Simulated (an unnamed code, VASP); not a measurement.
## ZrO2 in two plane-wave programs

Aim: how closely do two programs agree when they are given the same cell, functional and k mesh? The cell is a member of a volume series, scaled by 1.02 from a relaxed one, so a pressure remains.

Program: the unnamed code. Level of theory: plane waves, with VASP 6.6.1 beside it; zone-centre phonons at LDA. Results are calculated unless marked as measured.

## Step 1: The structure

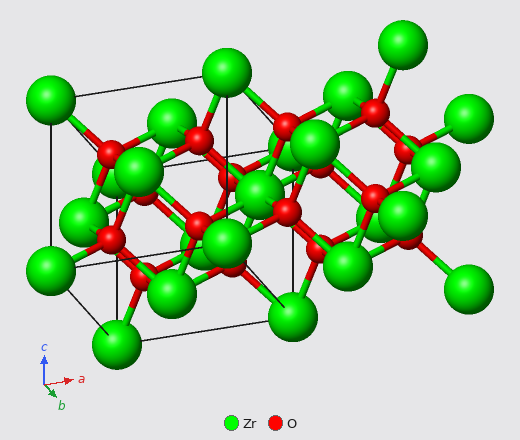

Start, viewed from a free direction; zirconium green, oxygen red. 2×1×1 cells are drawn. This picture shows the conventional cell, with its axes. Some periodic images of atoms are drawn too.

Structure file:

```cif
data_structure
_symmetry_space_group_name_H-M 'Fm-3m'
_symmetry_Int_Tables_number 225
_cell_length_a 5.0642
_cell_length_b 5.0642
_cell_length_c 5.0642
_cell_angle_alpha 90.000
_cell_angle_beta 90.000
_cell_angle_gamma 90.000
_cell_volume 129.88
loop_
_atom_site_label
_atom_site_type_symbol
_atom_site_symmetry_multiplicity
_atom_site_Wyckoff_symbol
_atom_site_fract_x
_atom_site_fract_y
_atom_site_fract_z
_atom_site_occupancy
Zr1 Zr 4 a 0.00000 0.00000 0.00000 1
O1 O 8 c 0.25000 0.75000 0.75000 1
```

## Step 2: unnamed code: zone-centre phonons, LDA

The unnamed code runs on its default PAW (the set named soft_2) files.

Second derivatives magnify differences that forces hide, and they need a tight electronic threshold.

input.yaml reads:

```yaml
crystal:
  lattice:
    - [0.0, 2.5321235701, 2.5321235701]
    - [2.5321235701, 0.0, 2.5321235701]
    - [2.5321235701, 2.5321235701, 0.0]
  atoms:
    - { symbol: Zr, position: [0.0, 0.0, 0.0] }
    - { symbol: O, position: [0.25, 0.25, 0.25] }
    - { symbol: O, position: [0.75, 0.75, 0.75] }
hamiltonian:
  xc: lda
  pseudopotentials: { kind: paw }
kpoints:
  mp_grid: { grid: [14, 14, 14] }
scf:
  occupations: { method: fixed }
phonons:
  method: dfpt
  qpoints: [[0, 0, 0]]
  dielectric: true
  rigid_motions: translations
```

Command:

```console
> dft run input.yaml --threads 4 --pin off --max-ram 9216MiB --backend cpu --events-out ev --progress --plain --runs-dir out
```

Numbers of over 12 decimals in the logs are rounded to 6 here.

What it wrote:

```text
Engine: dft, x86_64-unknown-linux-gnu
Pseudopotentials: kind: paw
Pseudopotential: Zr, paw, valence charge 12, recommended cutoff 420 eV (normal), Zr.paw
Pseudopotential: O, paw, valence charge 6, recommended cutoff 420 eV (normal), O.paw
Functional definition: SPW92
  exchange = slater_x
  correlation = pw_c
Crystal: 3 atoms, lattice volume = 32.470 Å³
Basis set: ecut = 420 eV, 609 PW (Γ), exchange–correlation on 48×48×48 points (8 copies of the dense FFT grid, shifted against one another)
Bands: 16, of which v1, the nominal top of the filled ones, is band 12 counted from 1 (11 counted from 0)
Symmetry: 48 space group operations
k-points: 428 of 2744 (irreducible under 4 space group operations, time reversal used)
Non-local potential: Zr, projectors of the file, l = 0: 3, l = 1: 2, l = 2: 2, l = 3: 2
Non-local potential: O, projectors of the file, l = 0: 2, l = 1: 2, l = 2: 1
PAW form: soft (Blöchl's): semilocal exchange-correlation on the pseudo side does not see the compensation charge
PAW frozen core: Zr, regenerated for the run's functional, and the local potential with it (the file was generated under x = pbe(κ = 0.804, μ = 0.219515), c = pbe(β = 0.066725))
PAW frozen core: O, regenerated for the run's functional, and the local potential with it (the file was generated under x = pbe(κ = 0.804, μ = 0.219515), c = pbe(β = 0.066725))
PAW one-centre angular grid: Zr, 590 points (default); XC on 64 Gauss nodes
PAW one-centre angular grid: O, 110 points (default); XC on 64 Gauss nodes
Initial density: superposition of atomic densities (neutral atoms: chi_scale 0, normalization atom), corrected by the library's trained network
Initial wavefunctions: pseudopotential atomic-orbital guess
Functional: x = slater, c = lda
SCF iter   1: F=—  HF=-5193.557443 eV  |F-HF|=—  |Δ(HF+E_count)|=         —  Δρ=1.68e-2  dr2=8.10e-2  ethr=1.77e-3  ⟨swp⟩=4.0  Hψ=29996  notcnv=0  defer=856
preconditioner: auto → none  [insulator: Δε(μ)=3.063 eV  Ē_g=17.146 eV  n_scr=14 (ndim 8)  ℏωp=30.6 eV  f_vac=0.023  ε∞_Penn≈4.2]
SCF iter   2: F=—  HF=-5193.548604 eV  |F-HF|=—  |Δ(HF+E_count)|=   8.84e-3  Δρ=1.29e-2  dr2=4.25e-2  ethr=3.38e-4  ⟨swp⟩=2.0  Hψ=14333  notcnv=0  defer=856
SCF iter   3: F=—  HF=-5193.537289 eV  |F-HF|=—  |Δ(HF+E_count)|=   1.13e-2  Δρ=2.43e-3  dr2=8.20e-4  ethr=1.77e-4  ⟨swp⟩=2.0  Hψ=10378  notcnv=0  defer=856
SCF iter   4: F=—  HF=-5193.537057 eV  |F-HF|=—  |Δ(HF+E_count)|=   2.32e-4  Δρ=3.44e-4  dr2=1.56e-5  ethr=3.42e-6  ⟨swp⟩=2.3  Hψ=11487  notcnv=0  defer=856
SCF iter   5: F=—  HF=-5193.537054 eV  |F-HF|=—  |Δ(HF+E_count)|=   2.47e-6  Δρ=2.50e-5  dr2=9.60e-8  ethr=6.48e-8  ⟨swp⟩=2.7  Hψ=10577  notcnv=0  defer=5
SCF iter   6: F=—  HF=-5193.537055 eV  |F-HF|=—  |Δ(HF+E_count)|=   3.59e-7  Δρ=5.59e-6  dr2=4.91e-9  ethr=4.00e-10  ⟨swp⟩=2.0  Hψ=11084  notcnv=0
SCF iter   7: F=-5193.537055 eV  HF=-5193.537055 eV  |F-HF|=4.37e-11  |Δ(HF+E_count)|=  5.55e-10  Δρ=6.72e-7  dr2=7.45e-11  ethr=1.00e-12  ⟨swp⟩=6.3  Hψ=43391  notcnv=0
SCF 1 converged in 7 iterations: F = -5193.537055 eV  dr2 = 7.45e-11
  greatest PAW one-centre occupation: 0.997 electrons in one spin orbital (limit 2), on the Zr atom at site 0 (counted from 0), in its partial waves of l = 0
NSCF: frozen V_eff on 2 k-points
DFPT response loops at Γ: preconditioner auto → none (the input reference at scf.mixing.eps_inf says where Resta's filter doesn't serve); β = 0.50; Broyden in place of MSR1
SCF converged after 7 iterations
Free energy (F): -5193.537055 eV
Harris-Foulkes:  -5193.537055 eV  (|F-HF|=4.37e-11)
Internal energy: -5193.537055 eV  (E = F + TS)
E sigma→0 (E₀):  -5193.537055 eV
Fermi energy:    12.034823 eV
--- Per-component energies (eV) ---
  E_band       = -61.686252
  E_kinetic    = 686.244981
  E_local      = -1131.487325  (includes V_loc(G=0)·N_el)
  E_nonlocal   = 179.191005
  E_hartree    = 370.189699
  E_xc         = -308.207908
  E_vxc        = -380.620971  (∫ρ·V_xc dr)
  E_paw        = -3142.188878  (= ΣΔE_a)
  E_vpaw       = -155.398577  (= ΣTr[D̂ρ^β])
  E_aug_tail   = 0.005149  (compensation charges beyond the density's cutoff)
  E_ewald      = -1847.848021
  E_core_change = 0.564244  (= ΣΔE_core)
  E_smearing   = -0.000000  (= −TS)
  E_closure    = 0.000000  (closes the sum)
  Σ components = -5193.537055   (vs F -5193.537055, Δ=0.00e0)
--- Band table (eV; the first three rows and the last of 428) ---
  k-point 0: bands = [... 8 lower, 6.6665, 11.4884, 11.4884, 11.4884, 15.3231, 15.3231, 18.5225, 21.6121]
  k-point 1: bands = [... 8 lower, 6.8163, 11.3545, 11.3806, 11.3806, 15.4361, 15.4361, 18.7056, 21.3939]
  k-point 2: bands = [... 8 lower, 7.2297, 11.0152, 11.1204, 11.1204, 15.7009, 15.7009, 19.0785, 20.9621]
  k-point 427: bands = [... 8 lower, 9.4475, 9.6438, 10.7200, 11.7150, 16.3885, 16.5925, 18.4649, 18.5982]
--- Phonons (Γ-DFPT): 2 representative perturbations + reference, on 428 of 2744 k-points (Σ response iterations 6) ---
  k mesh reduced under 4 symmetry operations, with k and −k counted as one. Each operation leaves every solved perturbation unchanged. A smaller set is not considered because the run solves the response to a homogeneous field
  ASR residual: 4.457e-4 → 0.000e0 eV/Å²; symmetrization residual: 7.522e-7 eV/Å²
  ASR residual per site (eV/Å²): 8.97e-5 4.46e-4 4.46e-4
  Γ frequencies (cm⁻¹): 0.00 0.00 0.00 239.39 239.39 239.39 561.19 561.19 561.19
  ε∞ (high-frequency dielectric tensor):
        5.829285    -0.000000     0.000000
        0.000000     5.829285     0.000000
       -0.000000    -0.000000     5.829285
  ε⁰ (static dielectric tensor: ions relaxed, cell fixed):
       42.528639     0.000000     0.000000
        0.000000    42.528639    -0.000000
        0.000000    -0.000000    42.528639
  ε⁰ − ε∞ (ionic part):
       36.699355     0.000000     0.000000
        0.000000    36.699355    -0.000000
        0.000000    -0.000000    36.699355
  softest optical mode at Γ: 239.39 cm⁻¹; the repairs (sum rule, projections) moved no ω² at Γ by more than (2.77 cm⁻¹)²
  Born effective charges Z* (e; rows j = field, columns β = displacement):
    site 0:
         5.73371   -0.00000    0.00000
         0.00000    5.73371   -0.00000
        -0.00000    0.00000    5.73371
    site 1:
        -2.86685    0.00000   -0.00000
         0.00000   -2.86685    0.00000
        -0.00000   -0.00000   -2.86685
    site 2:
        -2.86685    0.00000    0.00000
        -0.00000   -2.86685   -0.00000
         0.00000   -0.00000   -2.86685
  Z* charge neutrality: 3.687e-6 e pre-enforcement
  k-mesh period / interband length: 50.1 Å / 1.42 Å = 35.38 at k = (0.0000, 0.0000, 0.0000), direct gap 3.835 eV — 14 or more, which is no proof of convergence
  optical modes at Γ without the LO–TO term, one row a degenerate level:
      ω (cm⁻¹)  modes    IR ((D/Å)²/amu)
        239.39      3            96.0534
        561.19      3             0.0000
  optical modes at Γ + LO–TO along q̂ = [1.0000, 0.0000, 0.0000]:
      ω (cm⁻¹)  modes    IR ((D/Å)²/amu)
        239.39      2            64.0356
        561.19      3             0.0000
        646.60      1            32.0178
  optical modes at Γ + LO–TO along q̂ = [0.0000, 1.0000, 0.0000]:
      ω (cm⁻¹)  modes    IR ((D/Å)²/amu)
        239.39      2            64.0356
        561.19      3             0.0000
        646.60      1            32.0178
  optical modes at Γ + LO–TO along q̂ = [0.0000, 0.0000, 1.0000]:
      ω (cm⁻¹)  modes    IR ((D/Å)²/amu)
        239.39      2            64.0356
        561.19      3             0.0000
        646.60      1            32.0178
--- Phonons (arbitrary-q DFPT): 1 explicit q-point ---
  q = [0, 0, 0] (of the zone-centre solve; hermiticity 1.12e-7, symmetrization 1.55e-8): -0.00 -0.00 -0.00 239.39 239.39 239.39 561.19 561.19 561.19
  sum rule: each row above includes the acoustic sum rule's correction from the zone centre's row sums; it moved no ω² by more than (2.75 cm⁻¹)²
```

Elapsed: 24 s, on 4 threads of Intel Xeon at 2.60GHz (Ice Lake), shared host; peak memory 1.2 GiB.

In the SCF lines HF is the Harris–Foulkes energy and dr2 the Hartree energy of the density residual, in eV; the loop may stop once dr2 is under the threshold and the program's other checks hold. Hψ counts applications of the Hamiltonian.

(Continued in part 2 of 3.)

[Lines on the potential files, build, host, timing and source positions are cut from VASP's logs without a mark.]

[Logs are printed without paths, hosts, clocks, repeated set-up lines and the standing remarks that a program may print on its own settings, such as how far it seeks lower states.]

[Hosts, paths, dates, database ids (printed as entryN), source tags and the programs' standing remarks are cut or masked in the printed files.]
